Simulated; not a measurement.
# Spin Hall response of Tl

Aim: the intrinsic spin Hall conductivity of Tl and its change with filling.

Program: an electronic-structure code. Level of theory: LDA, plane waves, spinors with spin–orbit coupling; Wannier interpolation. Results are calculated unless marked as measured.

### Step 1. Set-up

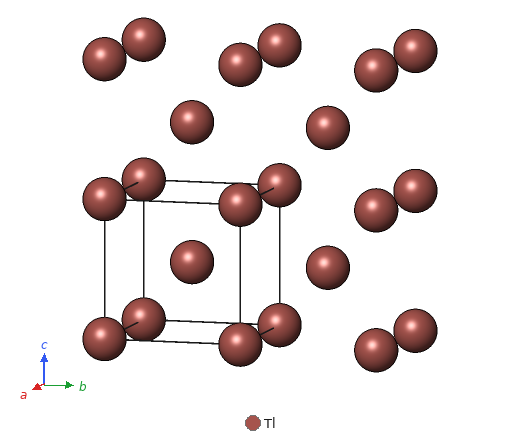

Start, viewed slightly off an axis; thallium brown. 1×2×2 cells are drawn. This picture shows the conventional cell, with its axes. Some periodic images of atoms are drawn too.

Structure file:

```cif
data_structure
_symmetry_space_group_name_H-M 'Im-3m'
_symmetry_Int_Tables_number 229
_cell_length_a 3.9120
_cell_length_b 3.9120
_cell_length_c 3.9120
_cell_angle_alpha 90.000
_cell_angle_beta 90.000
_cell_angle_gamma 90.000
_cell_volume 59.87
loop_
_atom_site_label
_atom_site_type_symbol
_atom_site_symmetry_multiplicity
_atom_site_Wyckoff_symbol
_atom_site_fract_x
_atom_site_fract_y
_atom_site_fract_z
_atom_site_occupancy
Tl1 Tl 2 a 0.00000 0.00000 0.00000 1
```

The cell is taken from the Materials Project. This is not the structure that the element takes at ambient conditions.

### Step 2. SCF on spinors

A spin Hall current needs spin–orbit coupling here, so the states are spinors from the start. The run fixes the density and the energy scale for the windows of the Wannier step. A path through the zone is solved too, as a test for the model.

The input, input.yaml:

```yaml
crystal:
  lattice:
    - [-1.9559951735, 1.9559951735, 1.9559951735]
    - [1.9559951735, -1.9559951735, 1.9559951735]
    - [1.9559951735, 1.9559951735, -1.9559951735]
  atoms:
    - { symbol: Tl, position: [0.0, 0.0, 0.0] }
kpoints:
  mp_grid: { grid: [8, 8, 8] }
  band_path:
    path:
      - [0.0, 0.0, 0.0]
      - [0.5, -0.5, 0.5]
      - [0.0, 0.0, 0.5]
      - [0.0, 0.0, 0.0]
      - [0.25, 0.25, 0.25]
      - [0.5, -0.5, 0.5]
    npoints: 15
scf:
  occupations: { method: fermi_dirac, width: 0.05 }
  n_extra_bands: 7
  max_iter: 120
hamiltonian:
  xc: lda
magnetization:
  noncollinear: true
  spin_orbit: true
output:
  write_bands: true
  eigenvalues: true
checkpoint:
  write: ck
```

Run with:

```console
dft run input.yaml --threads 2 --pin off --max-ram 5120MiB --backend cpu --events-out ev --progress --plain --runs-dir out
```

Numbers of over 12 decimals in the logs are rounded to 6 here.

The log of the run:

```text
scf.n_extra_bands = 7 over 13 filled bands (N_el = 13.0): the run solves 20 bands
Engine: dft, x86_64-unknown-linux-gnu
Pseudopotentials: kind: paw_fr
Pseudopotential: Tl, paw_fr, valence charge 13, recommended cutoff 420 eV (normal), Tl.paw#standard-fr
Functional definition: SPW92
  exchange = slater_x
  correlation = pw_c
non-collinear run that drives no moment, with spin-orbit: no starting moment large enough to seed its density (crystal.atoms[].spin), no starting occupations that ask for one, no magnetisation constraint and no magnetic field, so the semilocal B_xc is pinned to zero
Crystal: 1 atoms, lattice volume = 29.934 Å³
Basis set: ecut = 420 eV, 603 PW (Γ)
Bands: 20, of which v1, the nominal top of the filled ones, is band 13 counted from 1 (12 counted from 0)
Symmetry: 48 space group operations + 48 with time reversal
Magnetic group: BNS 229.141 (UNI 1643), of the structure as read, at distance tolerance 3.1e-5 Å
k-points: 29 of 512
Projection manifold: j_resolved (fully-relativistic pseudo-atomic orbitals)
Non-local potential: Tl, projectors of the file, l = 0: 2, l = 1: 4, l = 2: 4, l = 3: 2
PAW form: soft (Blöchl's): semilocal exchange-correlation on the pseudo side does not see the compensation charge
PAW frozen core: Tl, regenerated for the run's functional, and the local potential with it (the file was generated under x = pbe(κ = 0.804, μ = 0.219515), c = pbe(β = 0.066725))
PAW one-centre angular grid: Tl, 590 points (default); XC on 64 Gauss nodes
Initial density: superposition of atomic densities (chi_scale 0.1, normalization cell)
Initial wavefunctions: pseudopotential atomic-orbital guess
Functional: x = slater, c = lda
SCF iter   1: F=—  HF=-11180.725186 eV  |F-HF|=—  |Δ(HF+E_count)|=         —  Δρ=1.44e-2  dr2=8.57e-2  dr2_m=0.00e0 (ungated)  ethr=3.10e-3  |M|=0.00e0 ∫|m|=0.00e0 μB  |m|>n=0.0e0 m-floor=0.0e0 τ_xc=0.0e0  β_m=0.30  ⟨swp⟩=10.3  Hψ=1890  notcnv=0
preconditioner: auto → Kerker (q_TF=auto, 2.374 Å⁻¹)  [metal: Δε(μ)=0.113 eV  Ē_g=15.525 eV  σ=0.050 eV  W_gap=0.45  n_scr=12 (ndim 8)  ℏωp=24.5 eV  f_vac=0.000  D(μ)=1.56/eV (n_scr^D=12)]
spin=Noncollinear: Kerker preconditioning applied to the charge; magnetization (m_x, m_y, m_z) channels mix plain (no charge-response kernel on spin).
SCF iter   2: F=—  HF=-11180.703025 eV  |F-HF|=—  |Δ(HF+E_count)|=   2.22e-2  Δρ=9.77e-3  dr2=4.10e-2  dr2_m=0.00e0 (ungated)  ethr=6.59e-4  |M|=0.00e0 ∫|m|=0.00e0 μB  |m|>n=0.0e0 m-floor=0.0e0 τ_xc=0.0e0  β_m=0.60  ⟨swp⟩=1.1  Hψ=413  notcnv=0
SCF iter   3: F=—  HF=-11180.686488 eV  |F-HF|=—  |Δ(HF+E_count)|=   1.65e-2  Δρ=2.36e-3  dr2=1.20e-3  dr2_m=0.00e0 (ungated)  ethr=3.16e-4  |M|=0.00e0 ∫|m|=0.00e0 μB  |m|>n=0.0e0 m-floor=0.0e0 τ_xc=0.0e0  β_m=0.80  ⟨swp⟩=2.0  Hψ=527  notcnv=0  defer=50
SCF iter   4: F=—  HF=-11180.686285 eV  |F-HF|=—  |Δ(HF+E_count)|=   2.03e-4  Δρ=3.17e-4  dr2=4.45e-5  dr2_m=0.00e0 (ungated)  ethr=9.21e-6  |M|=0.00e0 ∫|m|=0.00e0 μB  |m|>n=0.0e0 m-floor=0.0e0 τ_xc=0.0e0  β_m=0.88  ⟨swp⟩=2.0  Hψ=524  notcnv=0  defer=54
SCF iter   5: F=—  HF=-11180.686281 eV  |F-HF|=—  |Δ(HF+E_count)|=   3.90e-6  Δρ=9.79e-5  dr2=2.45e-6  dr2_m=0.00e0 (ungated)  ethr=3.42e-7  |M|=0.00e0 ∫|m|=0.00e0 μB  |m|>n=0.0e0 m-floor=0.0e0 τ_xc=0.0e0  β_m=0.94  ⟨swp⟩=3.0  Hψ=463  notcnv=0  defer=54
SCF iter   6: F=-11180.686282 eV  HF=-11180.686282 eV  |F-HF|=3.11e-8  |Δ(HF+E_count)|=   9.93e-7  Δρ=1.37e-5  dr2=5.59e-8  dr2_m=0.00e0 (ungated)  ethr=7.69e-10  |M|=0.00e0 ∫|m|=0.00e0 μB  |m|>n=0.0e0 m-floor=0.0e0 τ_xc=0.0e0  ⟨swp⟩=4.9  Hψ=995  notcnv=0
SCF 1 converged in 6 iterations: F = -11180.686282 eV  dr2 = 5.59e-8
  greatest PAW one-centre occupation: 0.961 electrons in one spin orbital (limit 2), on the Tl atom at site 0 (counted from 0), in its partial waves of l = 2
NSCF: frozen V_eff on 76 k-points
SCF converged after 6 iterations
Magnetization: |M| = 0.0000 μB,  M = (+0.0000, +0.0000, +0.0000) μB
Absolute magnetization: 0.0000 μB (∫|m|)
  site 0: m = (+0.0000, +0.0000, +0.0000) μB, |m| = 0.0000 μB  (R = 1.40 Å)
Free energy (F): -11180.686282 eV
Harris-Foulkes:  -11180.686282 eV  (|F-HF|=3.11e-8)
Internal energy: -11180.674899 eV  (E = F + TS)
E sigma→0 (E₀):  -11180.680591 eV
Entropy (-TS):   -0.011383 eV (-11.383 meV/atom)
Fermi energy:    9.180081 eV
--- Per-component energies (eV) ---
  E_band       = -3.727139
  E_kinetic    = 333.379540
  E_local      = -902.212222  (includes V_loc(G=0)·N_el)
  E_nonlocal   = 320.568147
  E_hartree    = 330.974151
  E_xc         = -228.561615
  E_vxc        = -142.864651  (∫ρ·V_xc dr)
  E_paw        = -9902.780226  (= ΣΔE_a)
  E_vpaw       = -274.548639  (= ΣTr[D̂ρ^β])
  E_aug_tail   = 0.000032  (compensation charges beyond the density's cutoff)
  E_ewald      = -1131.932814
  E_core_change = -0.109893  (= ΣΔE_core)
  E_smearing   = -0.011383  (= −TS)
  E_closure    = 0.000000  (closes the sum)
  Σ components = -11180.686282   (vs F -11180.686282, Δ=0.00e0)
--- Band table (eV; the first three rows and the last of 29) ---
  k-point 0: bands = [... 9 lower, -0.9695, -0.3732, -0.3732, 17.1972, 17.1972, 20.6091, 20.6091, 20.6091, ... 3 higher]
  k-point 1: bands = [... 9 lower, -0.9429, -0.0292, -0.0292, 15.8634, 15.8634, 18.3632, 18.3632, 19.5951, ... 3 higher]
  k-point 2: bands = [... 9 lower, -0.8635, 1.0307, 1.0307, 12.4249, 12.4249, 16.3310, 16.3310, 18.0030, ... 3 higher]
  k-point 28: bands = [... 9 lower, -0.5910, 7.5005, 7.5005, 9.5420, 9.5420, 11.2715, 11.2715, 11.2715, ... 3 higher]
```

Run time: 3.6 s. Hardware: 2 threads of Intel Xeon Platinum 8375C at 2.90GHz (Ice Lake), shared host; peak memory 0.39 GiB; 5.5 s of CPU time.

Numbers from this step:

| Item | Value |
| --- | --- |
| Fermi energy | 9.180 eV |

The electronic bands at the labelled points (eV, zero at the Fermi level; # counts the bands kept):

```csv
point,#1,#2,#3,#4,#5,#6,#7,#8
Γ,-9.55,-9.55,8.02,8.02,11.43,11.43,11.43,11.43
H,-1.68,-1.68,0.36,0.36,2.09,2.09,2.09,2.09
N,-4.84,-4.84,-2.48,-2.48,5.39,5.39,7.35,7.35
Γ,-9.55,-9.55,8.02,8.02,11.43,11.43,11.43,11.43
P,-4.12,-4.12,0.12,0.12,1.29,1.29,1.29,1.29
H,-1.68,-1.68,0.36,0.36,2.09,2.09,2.09,2.09
```

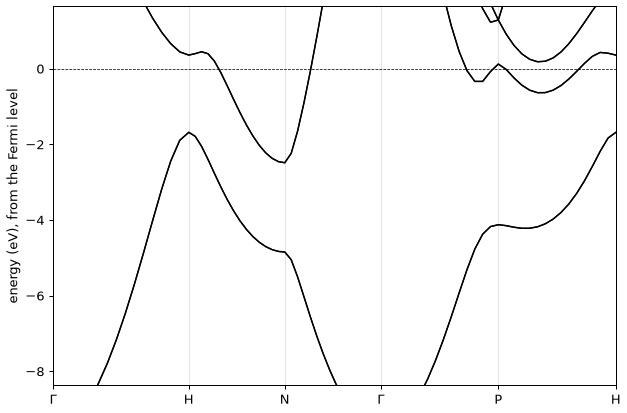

Electronic bands along the path.

The run, held to time reversal, converged; its Fermi energy lies at 9.18 eV on this program's zero.

### Step 3. Wannier functions

Hall sums need up to millions of k-points, far too many to solve directly. Wannier functions carry the Hamiltonian from a coarse mesh to any point. States in the frozen window are kept exactly on the mesh, and the wide outer window gives the s and p orbitals states to project on.

Trial orbitals: Tl 6s, Tl 6p and Tl 5d (18 spinor functions). The windows are counted from the Fermi energy of the run before: outer to 16.4 eV above it, frozen to 0.9 eV.

input.yaml, the sections that differ from step 2:

```yaml
kpoints:
  mp_grid: { grid: [8, 8, 8] }
checkpoint:
  read: ck
output:
  wannier:
    kmesh: [5, 5, 5]
    projections:
      - { species: Tl, l: s, shell: 6 }
      - { species: Tl, l: p, shell: 6 }
      - { species: Tl, l: d, shell: 5 }
    seedname: w
    disentanglement: { window: [-4.27, 25.61], frozen_window: [-4.27, 10.12] }
# crystal, scf, hamiltonian, magnetization: as in step 2
```

The log of the run:

```text
[...]
Crystal: 1 atoms, lattice volume = 29.934 Å³
Basis set: ecut = 420 eV, 603 PW (Γ)
Bands: 20, of which v1, the nominal top of the filled ones, is band 13 counted from 1 (12 counted from 0)
[... 1 set-up line left out ...]
[...]
k-points: 29 of 512
Projection manifold: j_resolved (fully-relativistic pseudo-atomic orbitals)
[...]
Stability of the state it starts from, as read at its close in the noncollinear treatment: not read negative (Ritz values of 1 − χ₀K, real part plus size of imaginary part, from 0.99 to 1.9, by its mixing steps under the symmetry group of the SCF that read it)
[...]
iter 1 solved again at ethr=6.23e-7 eV; its pass at ethr=3.10e-3 eV (dr2=8.10e-5 eV) is discarded
SCF iter   1: F=—  HF=-11180.686282 eV  |F-HF|=—  |Δ(HF+E_count)|=         —  Δρ=1.37e-5  dr2=5.61e-8  dr2_m=0.00e0 (ungated)  ethr=6.23e-7  |M|=0.00e0 ∫|m|=0.00e0 μB  |m|>n=0.0e0 m-floor=0.0e0 τ_xc=0.0e0  β_m=0.30  ⟨swp⟩=2.3  Hψ=2509  notcnv=0
eigensolver tolerance schedule: the retry pair's looser diagonalisation over-reported the residual by 1442.78 of it (diagonalisation noise at 0.41 of the residual, at the tolerance the schedule requests for it); recorded, not acted on — ethr = c·dr2/N_el stays at c = 1.0e-1
[...]
SCF iter   2: F=-11180.686282 eV  HF=-11180.686282 eV  |F-HF|=1.88e-8  |Δ(HF+E_count)|=   5.25e-8  Δρ=1.12e-5  dr2=3.69e-8  dr2_m=0.00e0 (ungated)  ethr=4.32e-10  |M|=0.00e0 ∫|m|=0.00e0 μB  |m|>n=0.0e0 m-floor=0.0e0 τ_xc=0.0e0  ⟨swp⟩=5.0  Hψ=994  notcnv=0
SCF 1 converged in 2 iterations: F = -11180.686282 eV  dr2 = 3.69e-8
[...]
NSCF: frozen V_eff on 12 k-points
the Wannier pass solved 12 of the 125 points of its mesh, and has the states at the others by symmetry: states obtained by the crystal's operations at points that were solved too leave a residual of 8.84e-14 eV (read by the count's bands and the next), within 5.56e-6 eV
[...]
SCF converged after 2 iterations
Magnetization: |M| = 0.0000 μB,  M = (+0.0000, +0.0000, +0.0000) μB
Absolute magnetization: 0.0000 μB (∫|m|)
  site 0: m = (+0.0000, +0.0000, +0.0000) μB, |m| = 0.0000 μB  (R = 1.40 Å)
Free energy (F): -11180.686282 eV
[...]
Internal energy: -11180.674899 eV  (E = F + TS)
E sigma→0 (E₀):  -11180.680591 eV
Entropy (-TS):   -0.011383 eV (-11.383 meV/atom)
Fermi energy:    9.180070 eV
[...]
--- Band table (eV; the first three rows and the last of 29) ---
  k-point 0: bands = [... 9 lower, -0.9695, -0.3732, -0.3732, 17.1972, 17.1972, 20.6091, 20.6091, 20.6091, ... 3 higher]
  k-point 1: bands = [... 9 lower, -0.9430, -0.0292, -0.0292, 15.8634, 15.8634, 18.3631, 18.3631, 19.5951, ... 3 higher]
  k-point 2: bands = [... 9 lower, -0.8635, 1.0307, 1.0307, 12.4248, 12.4248, 16.3310, 16.3310, 18.0030, ... 3 higher]
  k-point 28: bands = [... 9 lower, -0.5911, 7.5006, 7.5006, 9.5420, 9.5420, 11.2715, 11.2715, 11.2715, ... 3 higher]
```

It took 3.5 s on 2 threads; peak memory 0.45 GiB; 5.7 s of CPU time.

The run wrote the overlaps, projections and energies for the next step.

### Step 4. What came out

| Property | Result |
| --- | --- |
| Hall conductivities | none obtained |

What this shows: No Hall value is taken from this chain: it ended before the sums over the zone.

[Logs and program files are shortened in this print: banners, set-up blocks, solver, clock and traceback lines can be left out without a mark of their own.]

[Logs are printed without paths, hosts, clocks, repeated set-up lines and the standing remarks that a program may print on its own settings, such as how far it seeks lower states.]

[Hosts, paths, dates, database ids (printed as entryN), source tags and the programs' standing remarks are cut or masked in the printed files.]

[Where a cell is said to come from a database of computed structures, the database is the Materials Project.]

[Lattice constants of own cells that a recipe calls measured were typed without a cited source.]
